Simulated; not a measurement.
# Counting the atoms in a cell of Ga₂CdSe₄

Ga₂CdSe₄ in the tetragonal space group I4̄; a = 5.641 Å and c = 10.682 Å. The picture shows the structure after relaxing cell and atoms with LDA.

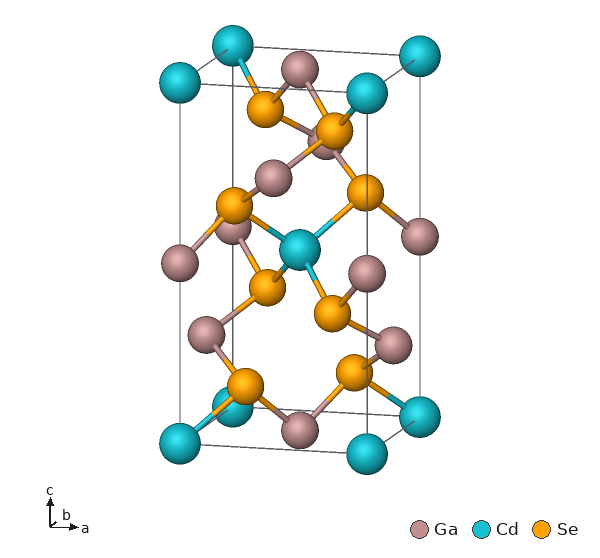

The picture shows more atoms than one cell owns: a corner is shared by eight cells, an edge by four and a face by two. That gives:

```
element        place  drawn  share of each  atoms
     Ga   on an edge      4            1/4      1
     Ga    on a face      6            1/2      3
     Cd  at a corner      8            1/8      1
     Cd       inside      1              1      1
     Se       inside      8              1      8
```

So the cell holds 4 Ga, 2 Cd and 8 Se, which is two formula units of Ga₂CdSe₄.

Its volume is 339.87 Å³ and the atoms in it weigh 1135.49 u, so the density is 1135.49 × 1.6605 / 339.87 = 5.55 g/cm³.

Run time: 29 s on 8 threads of Arm Neoverse V2, shared host (cell relaxation, LDA, CdGa2Se4, 7 atoms, k-mesh 6×6×6, cutoff 420 eV).
